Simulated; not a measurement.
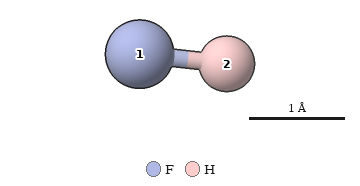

The structure as given in the input (ball-and-stick view, seen at a tilt; atoms are numbered from 1 in the order of the input).

## Geometry relaxation of HF

The run: geometry relaxation of HF. Method and program: RKS PBE0-D4/def2-TZVP.

Figures and captions count atoms from 1; the log counts them from 0 in places.

**Input file**
```yaml
crystal:
  periodic: [false, false, false]
  atoms:
    - {symbol: F, position_ang: [1.877995, -1.464910, -0.600211]}
    - {symbol: H, position_ang: [1.211848, -0.937547, -0.199823]}
basis:
  gaussian: {orbitals: def2-TZVP}
hamiltonian: {xc: pbe0, dispersion: d4}
relax: {f_tol: 0.005, max_steps: 200}
```

Launch command:
```bash
dft run in.yaml --threads 4 --pin off --events-out ev --progress --plain --max-ram 9574MiB
```

**Log**
```
Functional definition: PBE0
  name "PBE0"
  cite "Adamo & Barone, J. Chem. Phys. 110, 6158 (1999) doi:10.1063/1.478522"
  cite "Perdew, Burke & Ernzerhof, Phys. Rev. Lett. 77, 3865 (1996) doi:10.1103/PhysRevLett.77.3865"
  parent pbe
  parameter a = 0.25
  parameter kappa = 0.804
  parameter beta = 0.06672455060314922
  exchange = (1 - a)*pbe_x(kappa = kappa, mu = beta*pi^2/3) + a*exact_x
  correlation = pbe_c(beta = beta)
200 factors; their error is unknown
mean field evaluation 1: about -2730.4089 eV, gradient 3.1e1 eV
mean field evaluation 2: about -2729.0782 eV, gradient 4.6e1 eV
mean field evaluation 4: about -2731.7783 eV, gradient 1.3e-1 eV
mean field evaluation 8: about -2731.7910 eV, gradient 1.1e-2 eV
mean field -2731.79102064 eV, -100.3914683342 hartree, gradient 6.8e-6 eV, S^2 0.000000; 0 other end points of the search recorded, 0 dependent functions left out
the calculation of the forces begins
reference -2731.79102936 eV, -100.3914686545 hartree; 5, 5 occupied and 32, 32 virtual orbitals, 200 factors
relax step   1: F+E_penalty+E_count = -2731.79254022 eV  Δ(F+E_penalty+E_count) = +0.000e0 eV  max|allowed force component| = 7.710e-1 eV/Å  Δτ_max = 0.0000 Å  (21 SCF iters, accepted)
these checks for a lower state are left out or cut short: starts, cluster_reference, orbital_swaps, neighbouring_geometries, increment
200 factors; their error is unknown
mean field evaluation 16: about -2731.7885 eV, gradient 2.5e-3 eV
mean field -2731.80119845 eV, -100.3918423617 hartree, gradient 2.4e-5 eV, S^2 0.000000; 0 other end points of the search recorded, 0 dependent functions left out
the calculation of the forces begins
reference -2731.80120695 eV, -100.3918426740 hartree; 5, 5 occupied and 32, 32 virtual orbitals, 200 factors
relax step   2: F+E_penalty+E_count = -2731.80271308 eV  Δ(F+E_penalty+E_count) = -1.017e-2 eV  max|allowed force component| = 1.731e-1 eV/Å  Δτ_max = 0.0076 Å  (25 SCF iters, accepted)
these checks for a lower state are left out or cut short: starts, cluster_reference, orbital_swaps, neighbouring_geometries, increment
200 factors; their error is unknown
mean field -2731.80169873 eV, -100.3918607468 hartree, gradient 2.5e-5 eV, S^2 0.000000; 0 other end points of the search recorded, 0 dependent functions left out
the calculation of the forces begins
reference -2731.80170717 eV, -100.3918610567 hartree; 5, 5 occupied and 32, 32 virtual orbitals, 200 factors
relax step   3: F+E_penalty+E_count = -2731.80321196 eV  Δ(F+E_penalty+E_count) = -4.989e-4 eV  max|allowed force component| = 8.921e-3 eV/Å  Δτ_max = 0.0021 Å  (25 SCF iters, accepted)
these checks for a lower state are left out or cut short: starts, cluster_reference, orbital_swaps, neighbouring_geometries, increment
200 factors; their error is unknown
mean field evaluation 32: about -2731.7890 eV, gradient 2.0e-5 eV
mean field -2731.80169939 eV, -100.3918607709 hartree, gradient 2.5e-5 eV, S^2 0.000000; 0 other end points of the search recorded, 0 dependent functions left out
the calculation of the forces begins
reference -2731.80170783 eV, -100.3918610810 hartree; 5, 5 occupied and 32, 32 virtual orbitals, 200 factors
relax step   4: F+E_penalty+E_count = -2731.80321273 eV  Δ(F+E_penalty+E_count) = -7.671e-7 eV  max|allowed force component| = 5.713e-3 eV/Å  Δτ_max = 0.0002 Å  (25 SCF iters, accepted)
these checks for a lower state are left out or cut short: starts, cluster_reference, orbital_swaps, neighbouring_geometries, increment
200 factors; their error is unknown
mean field -2731.80169997 eV, -100.3918607921 hartree, gradient 2.5e-5 eV, S^2 0.000000; 0 other end points of the search recorded, 0 dependent functions left out
the calculation of the forces begins
reference -2731.80170840 eV, -100.3918611022 hartree; 5, 5 occupied and 32, 32 virtual orbitals, 200 factors
relax step   5: F+E_penalty+E_count = -2731.80321326 eV  Δ(F+E_penalty+E_count) = -5.347e-7 eV  max|allowed force component| = 1.809e-6 eV/Å  Δτ_max = 0.0001 Å  (25 SCF iters, accepted)
200 factors; their error is unknown
mean field evaluation 64: about -2731.8017 eV, gradient 1.7e-4 eV
```

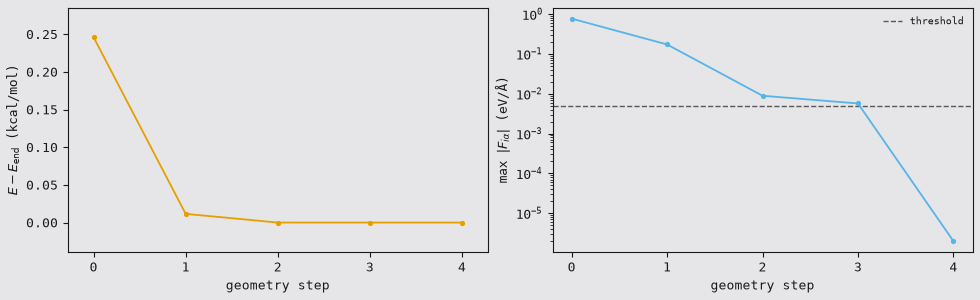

Progress of the relaxation, step by step (the first geometry is step 0 here and step 1 in the log). Over 4 geometry steps the energy falls by 0.25 kcal/mol. The largest force component goes from 0.77 to under 0.0001 eV/Å. The largest moves after the best rigid fit, 0.010 Å, are those of F1 and H2. Largest moves by element: H 0.010 Å, F 0.010 Å. Among the contacts that change: F1–H2 0.939 → 0.920 Å. (Atoms are counted from 1 in the order of the input.)

```
mean field -2731.80169997 eV, -100.3918607921 hartree, gradient 2.5e-5 eV, S^2 0.000000; 1 other end points of the search recorded, 0 dependent functions left out
the calculation of the forces begins
reference -2731.80170840 eV, -100.3918611022 hartree; 5, 5 occupied and 32, 32 virtual orbitals, 200 factors
Total energy: -2731.80322170 eV, -100.3919167147 hartree
Atom 0 at     1.871191    -1.459523    -0.596121 Å, force    -0.000002     0.000001     0.000001 eV/Å
Atom 1 at     1.218652    -0.942934    -0.203913 Å, force     0.000002    -0.000001    -0.000001 eV/Å
Dipole moment:    -0.284280     0.225054     0.170867 e Å
```

**Trajectory as extended XYZ (Å, eV, eV/Å), 5 frames, from step=1 to step=5**
```
2
Properties=species:S:1:pos:R:3:forces:R:3 step=1 energy=-2731.79254
F     1.8780   -1.4649   -0.6002   -0.7710   0.6104   0.4634
H     1.2118   -0.9375   -0.1998    0.7710  -0.6104  -0.4634
2
Properties=species:S:1:pos:R:3:forces:R:3 step=2 energy=-2731.80271
F     1.8726   -1.4607   -0.5970   -0.1731   0.1370   0.1040
H     1.2172   -0.9418   -0.2030    0.1731  -0.1370  -0.1040
2
Properties=species:S:1:pos:R:3:forces:R:3 step=3 energy=-2731.80321
F     1.8711   -1.4595   -0.5961    0.0089  -0.0071  -0.0054
H     1.2187   -0.9430   -0.2040   -0.0089   0.0071   0.0054
2
Properties=species:S:1:pos:R:3:forces:R:3 step=4 energy=-2731.80321
F     1.8712   -1.4596   -0.5961   -0.0057   0.0045   0.0034
H     1.2186   -0.9429   -0.2039    0.0057  -0.0045  -0.0034
2
Properties=species:S:1:pos:R:3:forces:R:3 step=5 energy=-2731.80321
F     1.8712   -1.4595   -0.5961    0.0000   0.0000   0.0000
H     1.2187   -0.9429   -0.2039    0.0000   0.0000   0.0000
```

**Key numbers**

- outcome: converged
- total energy: −2731.8032 eV
- mean-field energy: −2731.8017 eV
- dispersion energy: −0.0015 eV
- SCF solution under orbital rotations: stable
- largest force (length of the vector) at the end: under 0.001 eV/Å
- dipole moment: 1.93 D
- hardware: 4 threads of Arm Neoverse V1, 23 GiB of memory available, shared host
- wall time: 0.6 s (CPU time 1.6 s)
- peak memory: 0.43 GiB
